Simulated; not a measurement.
# BSiH (singlet): trial inputs and their diagnosis at distance Si1–B2 = 2.468 Å

3 inputs are run for BSiH (singlet) as typed; the log has to tell whether the result can be used and what must change.

Method: the settings change from run to run; program: unnamed code, Gaussian basis.

18 further runs of the same task are left out: 2 for a mislabelled method, 13 that didn't finish, 3 set aside as unsound or not needed.

### Step 1. The geometry

The geometry derives from a PBE0/def2-TZVP stationary point (not a proven minimum). One bond is set to the value named and the two fragments are kept rigid.

3 atoms, charge 0, spin multiplicity 1.

Atoms are counted from 1 here; the program's logs count them from 0.

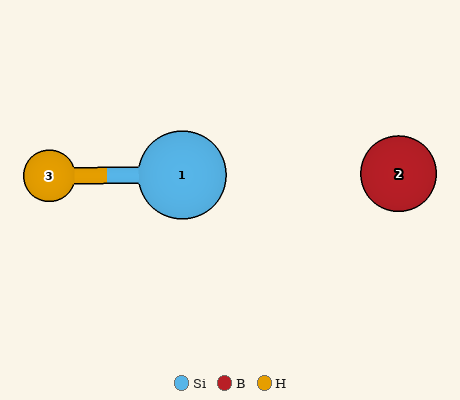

The geometry (silicon blue, boron red, hydrogen amber); atoms are numbered from 1 in the order of the file.

### Step 2. Try 1

in.yaml

```yaml
crystal:
  periodic: [false, false, false]
  atoms:
    - {symbol: Si, position_ang: [0.000000, 0.000000, 0.317378]}
    - {symbol: B, position_ang: [0.000000, 0.000000, -2.150622]}
    - {symbol: H, position_ang: [0.000000, 0.000000, 1.833243]}
basis:
  gaussian: {orbitals: "6-31G*"}
magnetization: {spin_polarized: true, initial_magnetization: 1}
correlation: {method: ccsd_t, electrons: valence}
```

Run with:

```bash
$ dft run in.yaml --threads 1 --pin off --events-out ev --progress --plain --max-ram 2393MiB
```

Log:

```text
Error: a molecule whose nuclei and cores have a total charge of 20 cannot have a net charge of 0 together with 1 unpaired electrons
```

It took 0.03 s on 1 thread of Arm Neoverse V1, shared host.

Diagnosis: The run was refused. The number of unpaired electrons doesn't fit the electron count. To mend it, make charge and initial_magnetization agree.

### Step 3. Try 2

in.yaml

```yaml
crystal:
  periodic: [false, false, false]
  atoms:
    - {symbol: Si, position_ang: [0.000000, 0.000000, 0.317378]}
    - {symbol: B, position_ang: [0.000000, 0.000000, -2.150622]}
    - {symbol: H, position_ang: [0.000000, 0.000000, 1.833243]}
basis:
  gaussian: {orbitals: 6-31G, point_charges: [{charge: 0.50, position_ang: [4.507, -0.520, -0.283]}]}
magnetization: {spin_polarized: false}
correlation: {method: mp2, frozen_orbitals: {Si: 0}}
```

Same command.

Log:

```text
Functional definition: HF
  name "HF"
  cite "Fock, Z. Phys. 61, 126 (1930) doi:10.1007/BF01340294"
  parent pbe
  exchange = exact_x
  correlation = 0
Error: "frozen_orbitals" has no count for B
```

Wall time 0.03 s (1 thread of Arm Neoverse V1, shared host).

What is wrong: The run was refused. The frozen-orbital counts are incomplete or too large. Cure: leave frozen_orbitals out, or give each element a count that its core has.

### Step 4. Try 3

in.yaml

```yaml
crystal:
  periodic: [false, false, false]
  atoms:
    - {symbol: Si, position_ang: [0.000000, 0.000000, 0.317378]}
    - {symbol: B, position_ang: [0.000000, 0.000000, -2.150622]}
    - {symbol: H, position_ang: [0.000000, 0.000000, 1.833243]}
basis:
  gaussian: {orbitals: 6-31G}
magnetization: {spin_polarized: false, initial_magnetization: 1}
correlation: {method: bccd, electrons: valence}
```

The command is unchanged.

Log:

```text
Error: a molecule whose nuclei and cores have a total charge of 20 cannot have a net charge of 0 together with 1 unpaired electrons
```

Run time: 0.03 s. Hardware: 1 thread of Arm Neoverse V1, shared host.

What is wrong: The run was refused. The number of unpaired electrons doesn't fit the electron count. Fix: make charge and initial_magnetization agree.

### Step 5. How the runs ended

```
try                  level    ended                                                            cause    time
  1  CCSD(T) on UHF/6-31G*  refused  the number of unpaired electrons doesn't fit the electron count  0.03 s
  2       MP2 on RHF/6-31G  refused            the frozen-orbital counts are incomplete or too large  0.03 s
  3     BCCD on ROHF/6-31G  refused  the number of unpaired electrons doesn't fit the electron count  0.03 s
```

3 refused.
